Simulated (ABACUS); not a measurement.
**Single-point calculation at one volume of an equation of state of CdTe (part 1 of 2)**

System: CdTe (2 atoms in the cell).
Method: Kohn-Sham DFT of a periodic cell, B86bPBE, unnamed-code NC PBE, no spin polarisation (ABACUS 3.10.1).

The structure derives from an entry of the Crystallography Open Database. It belongs to a series of runs on one base structure; here: volume scaled by 0.94.

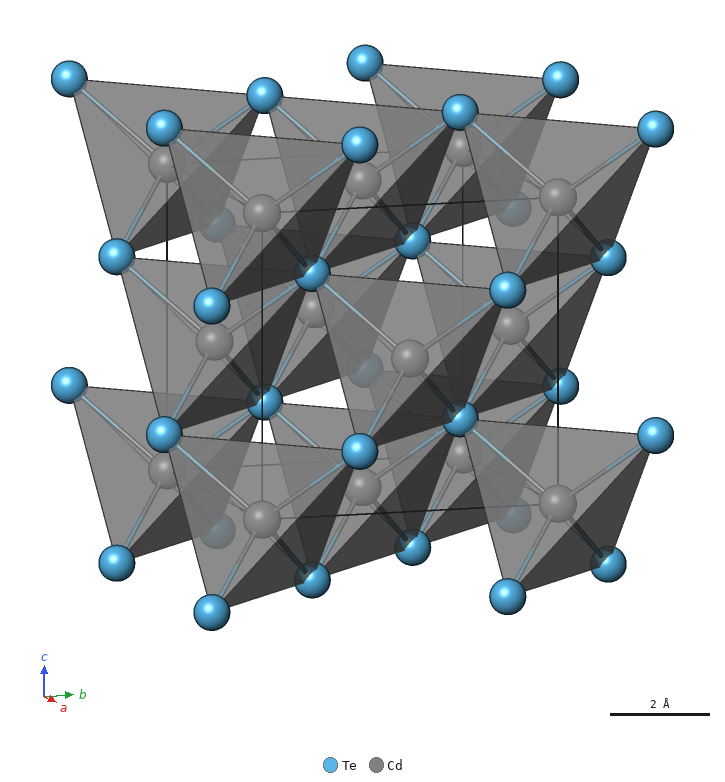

Fig. 1: The structure as given in the input (polyhedral view of the cell 4 times as large as that of the calculation, set on its symmetry axes, seen slightly off an axis; polyhedra are completed across the faces of the cell).

## Input
```
INPUT_PARAMETERS
suffix              CdTe
calculation         scf
basis_type          pw
pseudo_dir          ./
symmetry            1
dft_functional      GGA_X_B86_MGC+GGA_C_PBE
ecutwfc             83
pseudo_rcut         10
nspin               1
nbands              22
ks_solver           dav
smearing_method     fd
smearing_sigma      0.00367493
scf_thr             1e-08
scf_nmax            100
mixing_type         broyden
mixing_beta         0.7
cal_force           1
cal_stress          1
kpar                4
```

## File STRU
```
ATOMIC_SPECIES
Te 127.6000 Te.upf
Cd 112.4140 Cd.upf

LATTICE_CONSTANT
1.8897261246

LATTICE_VECTORS
0.0000000000 3.1395734784 3.1395734784
3.1395734784 0.0000000000 3.1395734784
3.1395734784 3.1395734784 0.0000000000

ATOMIC_POSITIONS
Direct

Te
0.0
1
0.7500000000 0.7500000000 0.7500000000 1 1 1

Cd
0.0
1
0.0000000000 0.0000000000 0.0000000000 1 1 1
```

## File KPT
```
K_POINTS
0
Gamma
6 6 6 0 0 0
```

Launch command:
```bash
OMP_NUM_THREADS=1 mpirun -np 4 abacus > log
```

## What the program printed
```
ABACUS v3.10.1

               Atomic-orbital Based Ab-initio Computation at UStc

 ------------------------------------------------------------------------------------

 READING GENERAL INFORMATION
                           global_out_dir = OUT.CdTe/
                           global_in_card = INPUT
                               pseudo_dir = ./
                              orbital_dir =
                                    DSIZE = 4
                                    GSIZE = 1

 READING UNITCELL INFORMATION
                                    ntype = 2
                  lattice constant (Bohr) = 1.88973
              lattice constant (Angstrom) = 1

 READING ATOM TYPE 1
                               atom label = Te
                      L=0, number of zeta = 1
                      L=1, number of zeta = 1
                      L=2, number of zeta = 1
             number of atom for this type = 1

 READING ATOM TYPE 2
                               atom label = Cd
                      L=0, number of zeta = 1
                      L=1, number of zeta = 1
                      L=2, number of zeta = 1
             number of atom for this type = 1

                        TOTAL ATOM NUMBER = 2
DIRECT COORDINATES
    atom                   x                   y                   z     mag                  vx                  vy                  vz
taud_Te1            0.7500000000        0.7500000000        0.7500000000  0.0000        0.0000000000        0.0000000000        0.0000000000
taud_Cd1            0.0000000000        0.0000000000        0.0000000000  0.0000        0.0000000000        0.0000000000        0.0000000000

                          Volume (Bohr^3) = 417.675
                             Volume (A^3) = 61.893

 Lattice vectors: (Cartesian coordinate: in unit of a_0)
                   +0            +3.13957            +3.13957
             +3.13957                  +0            +3.13957
             +3.13957            +3.13957                  +0
 Reciprocal vectors: (Cartesian coordinate: in unit of 2 pi/a_0)
            -0.159257           +0.159257           +0.159257
            +0.159257           -0.159257           +0.159257
            +0.159257           +0.159257           -0.159257
 The esolver type has been set to : ksdft_pw

                PAO radial cut off (Bohr) = 10

 Read in pseudopotential file is Te.upf
                     pseudopotential type = NC
          exchange-correlation functional = PBE
                 nonlocal core correction = 1
                        valence electrons = 16
                                     lmax = 3
                           number of zeta = 3
                     number of projectors = 10
                           L of projector = 0
                           L of projector = 0
                           L of projector = 0
                           L of projector = 1
                           L of projector = 1
                           L of projector = 1
                           L of projector = 2
                           L of projector = 2
                           L of projector = 3
                           L of projector = 3
 XC functional updated to : GGA_X_B86_MGC+GGA_C_PBE
          exchange-correlation functional = GGA_X_B86_MGC+GGA_C_PBE
                PAO radial cut off (Bohr) = 10

 Read in pseudopotential file is Cd.upf
                     pseudopotential type = NC
          exchange-correlation functional = PBE
                 nonlocal core correction = 1
                        valence electrons = 20
                                     lmax = 3
                           number of zeta = 4
                     number of projectors = 7
                           L of projector = 0
                           L of projector = 0
                           L of projector = 1
                           L of projector = 1
                           L of projector = 2
                           L of projector = 2
                           L of projector = 3
 XC functional updated to : GGA_X_B86_MGC+GGA_C_PBE
          exchange-correlation functional = GGA_X_B86_MGC+GGA_C_PBE
     initial pseudo atomic orbital number = 19

 SETUP THE ELECTRONS NUMBER
            electron number of element Te = 16
      total electron number of element Te = 16
            electron number of element Cd = 20
      total electron number of element Cd = 20
            AUTOSET number of electrons:  = 36
                           occupied bands = 18
                                   NBANDS = 22
                                   NLOCAL = 18

%%%%%%%%%%%%%%%%%%%%%%%%%%%%%%%%%%%%%%%%%%%%%%%%%%%%%%%%%%%%%%%%%%%%%%%%%%%%%%%%%%%%%%%%%%%%%%%%%%%%%%%%%%
 Warning: the number of valence electrons in pseudopotential > 6 for Te: [Kr] 4d10 5s2 5p4
 Warning: the number of valence electrons in pseudopotential > 12 for Cd: [Kr] 4d10 5s2
 Pseudopotentials with additional electrons can yield (more) accurate outcomes, but may be less efficient.
 If you're confident that your chosen pseudopotential is appropriate, you can safely ignore this warning.
%%%%%%%%%%%%%%%%%%%%%%%%%%%%%%%%%%%%%%%%%%%%%%%%%%%%%%%%%%%%%%%%%%%%%%%%%%%%%%%%%%%%%%%%%%%%%%%%%%%%%%%%%%

 SETUP THE PLANE WAVE BASIS
 energy cutoff for charge/potential (unit:Ry) = 332
            fft grid for charge/potential = [ 50, 50, 50 ]
                        fft grid division = [ 1, 1, 1 ]
        big fft grid for charge/potential = [ 50, 50, 50 ]
                                     nbxx = 125000
                                     nrxx = 125000

 SETUP PLANE WAVES FOR CHARGE/POTENTIAL
                    number of plane waves = 42735
                         number of sticks = 1627

 PARALLEL PW FOR CHARGE/POTENTIAL
     PROC   COLUMNS(POT)             PW
        1           1627          42735
 --------------- sum -------------------
        1           1627          42735
                            number of |g| = 397
                                  max |g| = 30.0297
                                  min |g| = 0

----------- Double Check Mixing Parameters Begin ------------
mixing_type: broyden
mixing_beta: 0.7
mixing_gg0: 1
mixing_gg0_min: 0.1
mixing_ndim: 8
----------- Double Check Mixing Parameters End ------------

 LATTICE VECTORS: (CARTESIAN COORDINATE: IN UNIT OF A0)
                   +0            +3.13957            +3.13957
             +3.13957                  +0            +3.13957
             +3.13957            +3.13957                  +0
                       right hand lattice = 1
                                   NORM_A = 4.44003
                                   NORM_B = 4.44003
                                   NORM_C = 4.44003
                           ALPHA (DEGREE) = 60
                           BETA  (DEGREE) = 60
                           GAMMA (DEGREE) = 60

 The lattice vectors have been changed (STRU_SIMPLE.cif)

(for optimal symmetric configuration:)
                             BRAVAIS TYPE = 3
                     BRAVAIS LATTICE NAME = 03. Cubic F (face-centered)
                                    ibrav = 3
                                    IBRAV = 3
                                  BRAVAIS = FACE CENTERED CUBIC
                       LATTICE CONSTANT A = 6.27915
Original cell was already a primitive cell.
                        ROTATION MATRICES = 48
              PURE POINT GROUP OPERATIONS = 24
                   SPACE GROUP OPERATIONS = 24
                                       C2 = 3
                                       C3 = 8
                                       C4 = 0
                                       C6 = 0
                                       S1 = 6
                                       S3 = 0
                                       S4 = 6
                                       S6 = 0
                              POINT GROUP = T_d
                                       C2 = 3
                                       C3 = 8
                                       C4 = 0
                                       C6 = 0
                                       S1 = 6
                                       S3 = 0
                                       S4 = 6
                                       S6 = 0
               POINT GROUP IN SPACE GROUP = T_d

 SETUP K-POINTS
                                    nspin = 1
                   Input type of k points = Monkhorst-Pack(Gamma)
                                   nkstot = 216
                       right hand lattice = 1
(for reciprocal lattice: )
                             BRAVAIS TYPE = 2
                     BRAVAIS LATTICE NAME = 02. Cubic I (body-centered)
                                    ibrav = 2
                       right hand lattice = 1
(for k-lattice: )
                             BRAVAIS TYPE = 2
                     BRAVAIS LATTICE NAME = 02. Cubic I (body-centered)
                                    ibrav = 2
                       right hand lattice = 1
                        ROTATION MATRICES = 48
                               nkstot_ibz = 16
K-POINTS REDUCTION ACCORDING TO SYMMETRY
     IBZ    DIRECT_X    DIRECT_Y    DIRECT_Z  WEIGHT  ibz2bz
       1  0.00000000  0.00000000  0.00000000  0.0046       0
       2  0.16666667  0.16666667  0.16666667  0.0370       1
       3  0.33333333  0.33333333  0.33333333  0.0370       2
       4  0.50000000  0.50000000  0.50000000  0.0185       3
       5  0.16666667  0.16666667  0.00000000  0.0278       7
       6  0.33333333  0.33333333  0.16666667  0.1111       8
       7  0.50000000  0.50000000  0.33333333  0.1111       9
       8  0.50000000  0.33333333  0.33333333  0.1111      10
       9  0.33333333  0.16666667  0.16666667  0.0556      11
      10  0.33333333  0.33333333  0.00000000  0.0278      14
      11  0.50000000  0.50000000  0.16666667  0.1111      15
      12 -0.33333333  0.33333333  0.33333333  0.0556      16
      13  0.50000000  0.50000000  0.00000000  0.0139      21
      14  0.50000000  0.33333333  0.16666667  0.1111      51
      15  0.50000000  0.33333333 -0.33333333  0.1111      52
      16  0.50000000  0.33333333 -0.16666667  0.0556      58

                               nkstot now = 16
[... K-POINTS DIRECT COORDINATES: 16 rows ...]

           k-point number in this process = 4
       minimum distributed K point number = 4
[... stars of the k points ...]

[... K-POINTS CARTESIAN COORDINATES: 4 rows ...]

[... K-POINTS DIRECT COORDINATES: 4 rows ...]

 SETUP PLANE WAVES FOR WAVE FUNCTIONS
     energy cutoff for wavefunc (unit:Ry) = 83
              fft grid for wave functions = [ 50, 50, 50 ]
                    number of plane waves = 6183
                         number of sticks = 439

 PARALLEL PW FOR WAVE FUNCTIONS
     PROC   COLUMNS(POT)             PW
        1            439           6183
 --------------- sum -------------------
        1            439           6183

 SETUP NONLOCAL PSEUDOPOTENTIALS IN PLANE WAVE BASIS
 Te non-local projectors:
 projector 1 L=0
 projector 2 L=0
 projector 3 L=0
 projector 4 L=1
 projector 5 L=1
 projector 6 L=1
 projector 7 L=2
 projector 8 L=2
 projector 9 L=3
 projector 10 L=3
 Cd non-local projectors:
 projector 1 L=0
 projector 2 L=0
 projector 3 L=1
 projector 4 L=1
 projector 5 L=2
 projector 6 L=2
 projector 7 L=3
      TOTAL NUMBER OF NONLOCAL PROJECTORS = 61

 Init Non-Local PseudoPotential table :
 Init Non-Local-Pseudopotential done.

                                     npwx = 5342

 Make real space PAO into reciprocal space.
       max mesh points in Pseudopotential = 1001
     dq(describe PAO in reciprocal space) = 0.01
                                    max q = 1098

 number of pseudo atomic orbitals for Te is 3
WARNING: norm of atomic wavefunction # 3 of atomic type Te is 0.999974, renormalized

 number of pseudo atomic orbitals for Cd is 4
WARNING: norm of atomic wavefunction # 4 of atomic type Cd is 0.999939, renormalized

 -------------------------------------------
 SELF-CONSISTENT
 -------------------------------------------
                                 init_chg = atomic

 PW ALGORITHM --------------- ION=   1  ELEC=   1--------------------------------

 Notice: Threshold on eigenvalues was too large.
 hsover_error=0.36 > DRHO=0.053539
 Origin diag ethr = 0.01
 New diag ethr = 0.000148719
```
